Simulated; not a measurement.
Ta₈Si₅: band-structure calculation (part 1 of 2)

Ta₈Si₅ (slab, 26 atoms in the cell), computed with DFT PBE, scalar-relativistic, plane waves, PAW, no spin polarisation.

The structure derives from a Materials Project entry. It belongs to a series of runs on one base structure; here: bands of the relaxed slab. Figures and captions count atoms from 1; the log counts them from 0 in places.

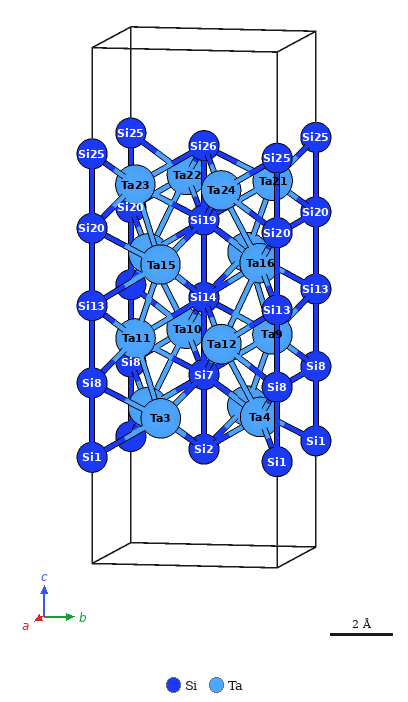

**Figure 1.** The structure as given in the input (ball-and-stick view of the cell of the calculation, with the vacuum cut short, seen slightly off an axis; atoms are numbered from 1 in the order of the input). An atom can appear more than once, as a periodic image.

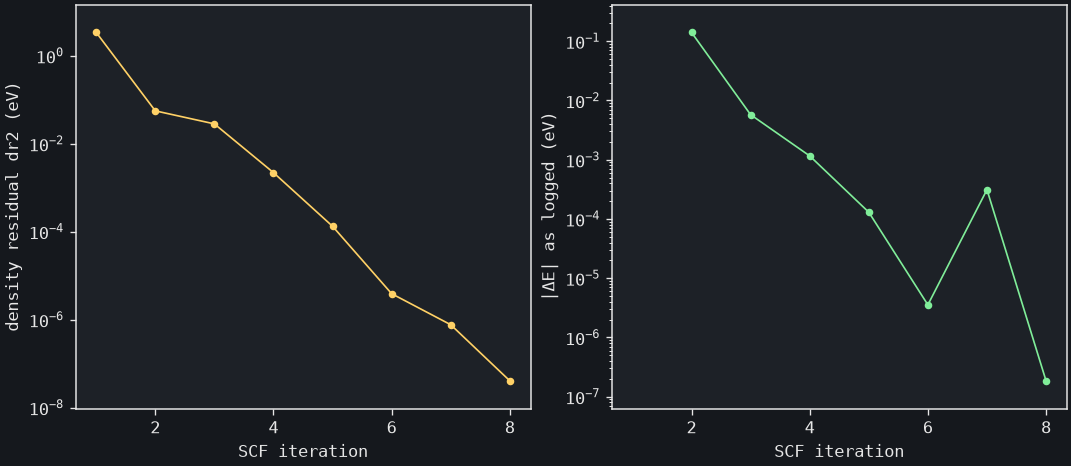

**Figure 2.** Convergence of the self-consistent field: density residual dr2 and size of the energy change against the SCF iteration. The residual falls at every step.

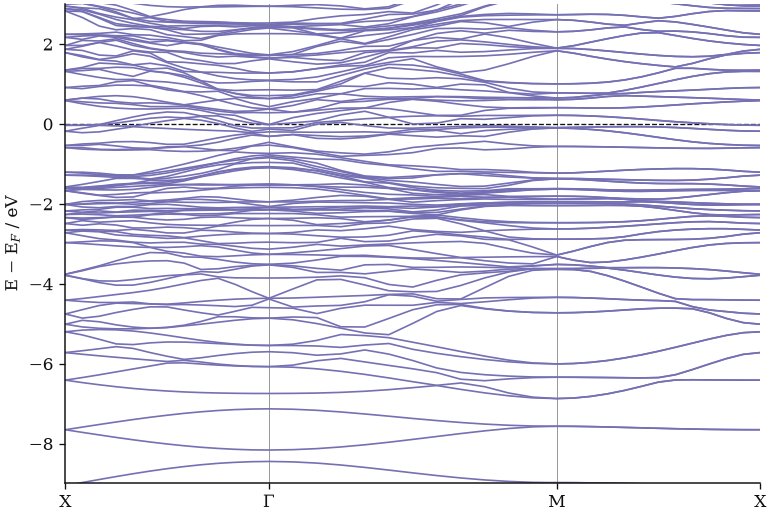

**Figure 3.** Band structure along X–Γ–M–X, with energies from the Fermi level. Bands cross the Fermi level: a metal at this level of theory.

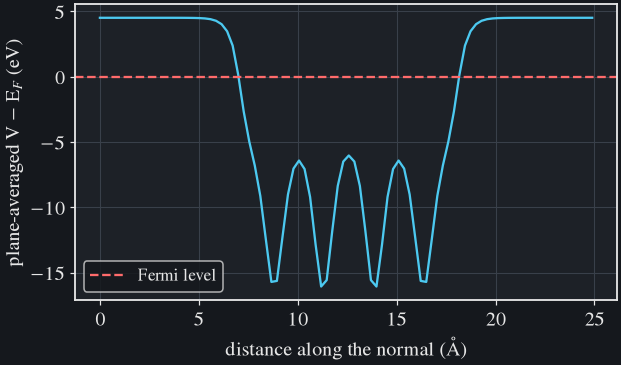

**Figure 4.** Plane average of the electrostatic potential energy of an electron across the cell, from the Fermi level. The vacuum level lies 4.51 eV above the Fermi level.

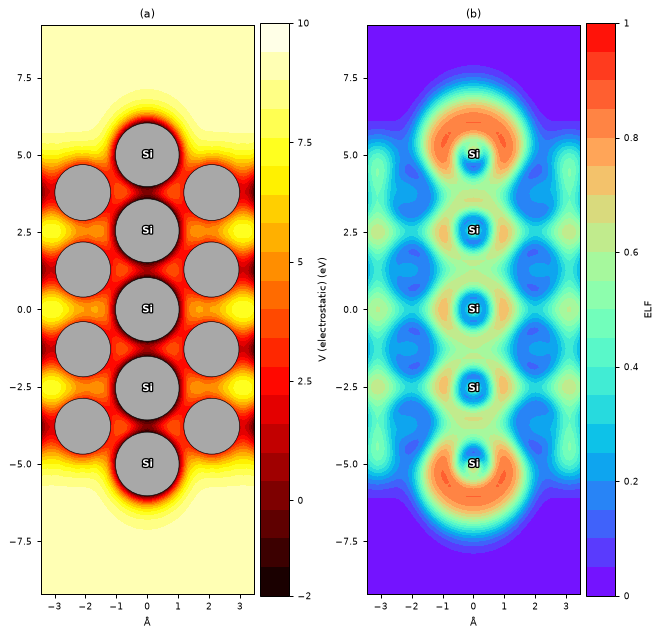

**Figure 5.** (a) electrostatic potential energy of an electron; (b) ELF on the (100) plane of the calculation cell, a cut from vacuum to vacuum. Grey discs, where drawn, cover atomic cores. Atoms in the plane: Si. Si–Si (2.45 Å): the ELF peaks at about 0.65 between the atoms. Si–Si (2.55 Å): the ELF peaks at about 0.60 between the atoms. Core electrons are frozen (PAW), so the fields are smoothed inside the atomic spheres.

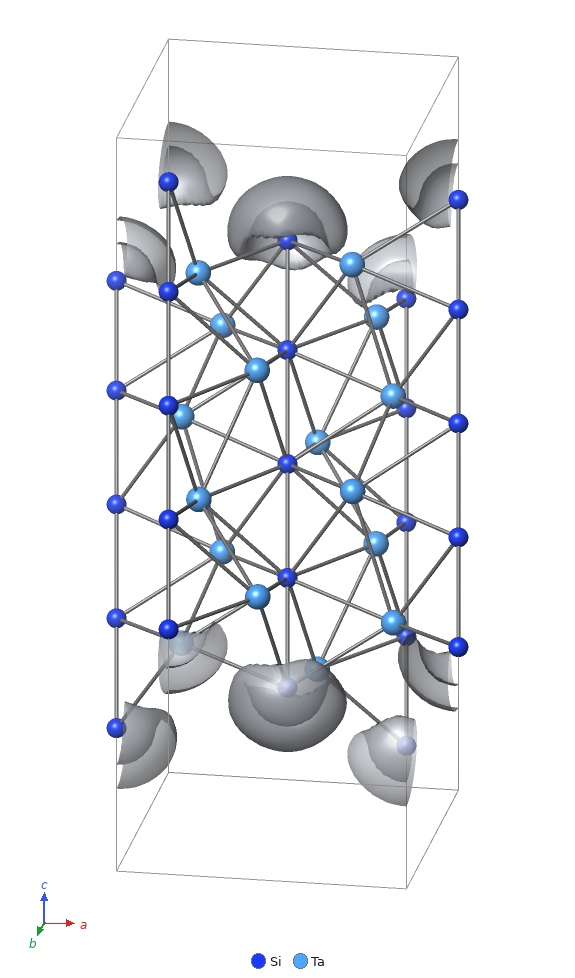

**Figure 6.** Isosurface of the ELF at 0.8 (grey), seen at an oblique angle. Only the valence region is drawn (cores and ρ < 0.01 e/Å³ removed). Sticks mark near contacts. Values along the shortest contacts: Si–Si (2.45 Å): the ELF peaks at about 0.65 between the atoms. Ta–Si (2.62 Å): the ELF is about 0.45 at the midpoint.

The input that produced these results follows, with the program's output.

## The input
```yaml
crystal:
  lattice:
    - [6.1926596106, 0.0, 0.0]
    - [0.0, 6.1926596106, 0.0]
    - [0.0, 0.0, 25.1650220656]
  atoms:
    - { symbol: Si, position: [0.0, 0.0, 0.3012351602] }
    - { symbol: Si, position: [0.5, 0.5, 0.3012351602] }
    - { symbol: Ta, position: [0.836973163, 0.336973163, 0.349767702] }
    - { symbol: Ta, position: [0.663026837, 0.836973163, 0.349767702] }
    - { symbol: Ta, position: [0.163026837, 0.663026837, 0.349767702] }
    - { symbol: Ta, position: [0.336973163, 0.163026837, 0.349767702] }
    - { symbol: Si, position: [0.5, 0.5, 0.3987859323] }
    - { symbol: Si, position: [0.0, 0.0, 0.3987859323] }
    - { symbol: Ta, position: [0.3352956927, 0.8352956927, 0.4487651941] }
    - { symbol: Ta, position: [0.1647043073, 0.3352956927, 0.4487651941] }
    - { symbol: Ta, position: [0.6647043073, 0.1647043073, 0.4487651941] }
    - { symbol: Ta, position: [0.8352956927, 0.6647043073, 0.4487651941] }
    - { symbol: Si, position: [0.0, 0.0, 0.5] }
    - { symbol: Si, position: [0.5, 0.5, 0.5] }
    - { symbol: Ta, position: [0.8352956927, 0.3352956927, 0.5512348063] }
    - { symbol: Ta, position: [0.6647043073, 0.8352956927, 0.5512348063] }
    - { symbol: Ta, position: [0.1647043073, 0.6647043073, 0.5512348063] }
    - { symbol: Ta, position: [0.3352956927, 0.1647043073, 0.5512348063] }
    - { symbol: Si, position: [0.5, 0.5, 0.6012140681] }
    - { symbol: Si, position: [0.0, 0.0, 0.6012140681] }
    - { symbol: Ta, position: [0.3369731627, 0.8369731627, 0.6502322978] }
    - { symbol: Ta, position: [0.1630268373, 0.3369731627, 0.6502322978] }
    - { symbol: Ta, position: [0.6630268373, 0.1630268373, 0.6502322978] }
    - { symbol: Ta, position: [0.8369731627, 0.6630268373, 0.6502322978] }
    - { symbol: Si, position: [0.0, 0.0, 0.6987648392] }
    - { symbol: Si, position: [0.5, 0.5, 0.6987648392] }
basis:
  ecutwfc: 420
kpoints:
  mp_grid: { grid: [6, 6, 1] }
  band_path:
    path: [[0.5, 0, 0], [0, 0, 0], [0.5, 0.5, 0], [0.5, 0, 0]]
    npoints: 12
hamiltonian:
  xc: pbe
scf:
  occupations: { method: gaussian, width: 0.1 }
  n_extra_bands: 58
output:
  forces: true
  eigenvalues: true
  populations: true
  fatbands: true
  write_density: true
  write_potential: true
  elf: true
  volumetric_format: npy
efield:
  axis: 3
  dipole_correction: true
  ramp_width: 0.04
```

Run as:
```bash
dft run input.yaml --threads 8 --pin off --max-ram 15360MiB --backend cpu --events-out ev --progress --plain --runs-dir out
```

## The program's output
```
scf.n_extra_bands = 58 over 124 filled bands (N_el = 248.0): the run solves 182 bands
Engine: dft, aarch64-unknown-linux-gnu
Pseudopotentials: kind: paw
Pseudopotential: Si, paw, valence charge 4, recommended cutoff 420 eV (normal), Si.paw
Pseudopotential: Ta, paw, valence charge 13, recommended cutoff 420 eV (normal), Ta.paw
Functional definition: PBE
  parameter kappa = 0.804
  parameter beta = 0.06672455060314922
  exchange = pbe_x(kappa = kappa, mu = beta*pi^2/3)
  correlation = pbe_c(beta = beta)
Crystal: 26 atoms, lattice volume = 965.054 Å³
Basis set: ecut = 420 eV, 18953 PW (Γ), exchange–correlation on 90×90×360 points (8 copies of the dense FFT grid, shifted against one another)
Bands: 182, of which v1, the nominal top of the filled ones, is band 124 counted from 1 (123 counted from 0)
Symmetry: 8 space group operations
k-points: 10 of 36
Non-local potential: Si, projectors of the file, l = 0: 2, l = 1: 2, l = 2: 2
Non-local potential: Ta, projectors of the file, l = 0: 3, l = 1: 2, l = 2: 2, l = 3: 1
PAW form: soft (Blöchl's): semilocal exchange-correlation on the pseudo side does not see the compensation charge
PAW one-centre angular grid: Si, 110 points (default); XC on 64 Gauss nodes
PAW one-centre angular grid: Ta, 590 points (default); XC on 64 Gauss nodes
Initial density: superposition of atomic densities (neutral atoms: chi_scale 0, normalization atom), corrected by the library's trained network
Initial wavefunctions: pseudopotential atomic-orbital guess
Functional: x = pbe(κ = 0.804, μ = 0.2195149727645171), c = pbe(β = 0.06672455060314922)
SCF iter   1: F=—  HF=-165278.664445 eV  |F-HF|=—  |Δ(HF+E_count)|=         —  Δρ=5.96e-3  dr2=3.38e0  ethr=1.77e-3  p=0.000 e·Å  D=3.31e-12 V/Å  ΔV_dip=-0.00 eV  dr2_dipole=1.81e-8  V_vac-E_F(+/−)=4.58/4.58 eV  ⟨swp⟩=7.0  Hψ=8758  notcnv=0  defer=187
efield: sawtooth ramp at fractional position 0.9800 (placed from the atoms, in the widest stretch of the axis that holds none; the zero of the levels goes with the place), width 0.0400; the density the first Hamiltonian is built on has a dipole p = 0.000 e·Å; the dipole correction subtracts the counter field D = 3.31e-12 V/Å, which shifts the + side's vacuum level by -0.00 eV against the − side's; the planar-averaged density in the ramp window peaks in size at 7.4e-6 e/Å³
preconditioner: auto → LDOS  [metal: Δε(μ)=0.033 eV  Ē_g=6.661 eV  σ=0.100 eV  W_gap=0.18  n_scr=156 (ndim 8)  ℏωp=13.1 eV  f_vac=0.489  D(μ)=18.68/eV (n_scr^D=102)  β→1.0]
SCF iter   2: F=—  HF=-165278.523531 eV  |F-HF|=—  |Δ(HF+E_count)|=   1.41e-1  Δρ=1.98e-3  dr2=5.56e-2  ethr=1.36e-3  p=0.000 e·Å  D=2.76e-6 V/Å  ΔV_dip=-0.00 eV  dr2_dipole=1.52e-6  V_vac-E_F(+/−)=4.52/4.52 eV  ⟨swp⟩=1.0  Hψ=2100  notcnv=0  defer=238
SCF iter   3: F=—  HF=-165278.517776 eV  |F-HF|=—  |Δ(HF+E_count)|=   5.76e-3  Δρ=5.66e-4  dr2=2.81e-2  ethr=2.24e-5  p=0.000 e·Å  D=2.07e-6 V/Å  ΔV_dip=-0.00 eV  dr2_dipole=1.09e-7  V_vac-E_F(+/−)=4.51/4.51 eV  ⟨swp⟩=3.9  Hψ=3372  notcnv=0  defer=280
SCF iter   4: F=—  HF=-165278.516620 eV  |F-HF|=—  |Δ(HF+E_count)|=   1.16e-3  Δρ=2.25e-4  dr2=2.19e-3  ethr=1.13e-5  p=0.000 e·Å  D=8.54e-7 V/Å  ΔV_dip=-0.00 eV  dr2_dipole=3.49e-9  V_vac-E_F(+/−)=4.51/4.51 eV  ⟨swp⟩=2.1  Hψ=1573  notcnv=0  defer=280
SCF iter   5: F=—  HF=-165278.516490 eV  |F-HF|=—  |Δ(HF+E_count)|=   1.30e-4  Δρ=5.33e-5  dr2=1.32e-4  ethr=8.81e-7  p=0.000 e·Å  D=5.45e-7 V/Å  ΔV_dip=-0.00 eV  dr2_dipole=2.70e-9  V_vac-E_F(+/−)=4.51/4.51 eV  ⟨swp⟩=2.0  Hψ=1739  notcnv=0  defer=280
SCF iter   6: F=—  HF=-165278.516494 eV  |F-HF|=—  |Δ(HF+E_count)|=   3.55e-6  Δρ=1.45e-5  dr2=3.87e-6  ethr=5.31e-8  p=0.000 e·Å  D=2.59e-7 V/Å  ΔV_dip=-0.00 eV  dr2_dipole=1.21e-10  V_vac-E_F(+/−)=4.51/4.51 eV  ⟨swp⟩=2.0  Hψ=1964  notcnv=0  defer=280
SCF iter   7: F=—  HF=-165278.516182 eV  |F-HF|=—  |Δ(HF+E_count)|=   3.12e-4  Δρ=4.61e-6  dr2=7.62e-7  ethr=1.56e-9  p=0.000 e·Å  D=1.24e-7 V/Å  ΔV_dip=-0.00 eV  dr2_dipole=1.23e-13  V_vac-E_F(+/−)=4.51/4.51 eV  ⟨swp⟩=3.2  Hψ=3604  notcnv=0  defer=245
SCF iter   8: F=-165278.516182 eV  HF=-165278.516182 eV  |F-HF|=6.29e-9  |Δ(HF+E_count)|=   1.85e-7  Δρ=1.21e-6  dr2=4.04e-8  ethr=4.03e-11  p=0.000 e·Å  D=4.00e-8 V/Å  ΔV_dip=-0.00 eV  dr2_dipole=1.21e-12  V_vac-E_F(+/−)=4.51/4.51 eV  ⟨swp⟩=23.6  Hψ=18667  notcnv=0
SCF 1 converged in 8 iterations: F = -165278.516182 eV  dr2 = 4.04e-8
  greatest PAW one-centre occupation: 0.999 electrons in one spin orbital (limit 2), on the Ta atom at site 17 (counted from 0), in its partial waves of l = 0
NSCF: frozen V_eff on 37 k-points
efield: sawtooth ramp at fractional position 0.9800 (kept from the solve that this one continues, or follows in the run), width 0.0400; the density the first Hamiltonian is built on has a dipole p = 0.000 e·Å; the dipole correction subtracts the counter field D = 4.00e-8 V/Å, which shifts the + side's vacuum level by -0.00 eV against the − side's; the planar-averaged density in the ramp window peaks in size at 3.8e-6 e/Å³
WARN: The output density's exchange-correlation potential varies sharply where the density is thin. Do not read a vacuum level from v_tot or v_xc, or from such a field of the output density. On a cell that repeats whose density bears no net charge and no dipole along the vacuum's axis use v_es (v_loc + v_h of the components); under efield.dipole_correction with no amplitude use v_es + v_field, which holds any external_charges[].barrier, or the levels of the report's work_function block, which leave it out; under a non-zero efield.amplitude the vacuum is tilted and has no level; on a cell that repeats and bears such a dipole with no correction it is tilted too, and efield.dipole_correction with no amplitude gives each side of its ramp a level where efield: is served; in a cell that repeats whose density bears a net charge (total_charge, or a fill off its count) it is curved and has none; of a slab under crystal.periodic whose density bears no net charge use v_es, which has a level on each side, short of where the two are joined; of another it falls or rises all the way out and has none; of a slab beside external_charges read slab_vacuum_level instead, which it has where they leave it neutral. The grid or the basis barely resolves most such structure, and the values can differ between equally converged runs; as a rule a tighter scf.convergence.dr2_threshold does not remove it. Where the density itself ripples (under the LDA too) a higher basis.ecutwfc lessens it. The files hold the spikes' plane waves up to the density's cutoff. Files: v_tot_of_output_density and the like, and their columns of v_z.tsv (output.write_potential); v_xc_of_output_density and the like, and their columns of v_comp_z.tsv (output.write_potential_components). Measured: with its Gaussian average of σ = 0.25 Å subtracted twice, the exchange-correlation potential is over 0.1 eV at 23 of the grid points where the equally averaged density (valence and model cores) is under 1e-3 e/Å³, and 0.402 eV at the most among them, at an averaged density of 9.8e-9 e/Å³. See output.write_potential in the manual, Limitations
SCF converged after 8 iterations
Free energy (F): -165278.516182 eV
Harris-Foulkes:  -165278.516182 eV  (|F-HF|=6.29e-9)
Internal energy: -165278.423948 eV  (E = F + TS)
E sigma→0 (E₀):  -165278.470065 eV
Entropy (-TS):   -0.092235 eV (-3.547 meV/atom)
Fermi energy:    4.761802 eV
Dipole field:    D = -0.000001 V/Å  (p = -0.000003 e·Å, saw-weighted, corrected)
Work function:   Φ+ = 4.5135 eV   Φ− = 4.5135 eV
Levels:          The Fermi level and band energies are counted from a zero that moves with the ramp; work functions are not
--- Per-component energies (eV) ---
  E_band       = -4713.493039
  E_kinetic    = 6263.560065
  E_local      = -221233.019498  (includes V_loc(G=0)·N_el)
  E_nonlocal   = 486.365165
  E_hartree    = 107670.016214
  E_xc         = -4052.961906
  E_vxc        = -3739.198261  (∫ρ·V_xc dr)
  E_paw        = -139471.950229  (= ΣΔE_a)
  E_vpaw       = -1831.191165  (= ΣTr[D̂ρ^β])
  E_aug_tail   = 0.002325  (compensation charges beyond the density's cutoff)
  E_efield     = 0.000000  (sawtooth field / dipole correction)
  E_vefield    = 0.000000  (∫n·V_field dr)
  E_ewald      = 85059.563915
  E_smearing   = -0.092235  (= −TS)
  E_closure    = 0.000000  (closes the sum)
  Σ components = -165278.516182   (vs F -165278.516182, Δ=0.00e0)
```

Cost: a run of the PBE single point behind this (26 atoms in its input) needed 5.4 min (wall time) on 8 threads of Arm Neoverse V2, with a peak memory of 9.2 GiB. The host was shared, and the program was a development build.
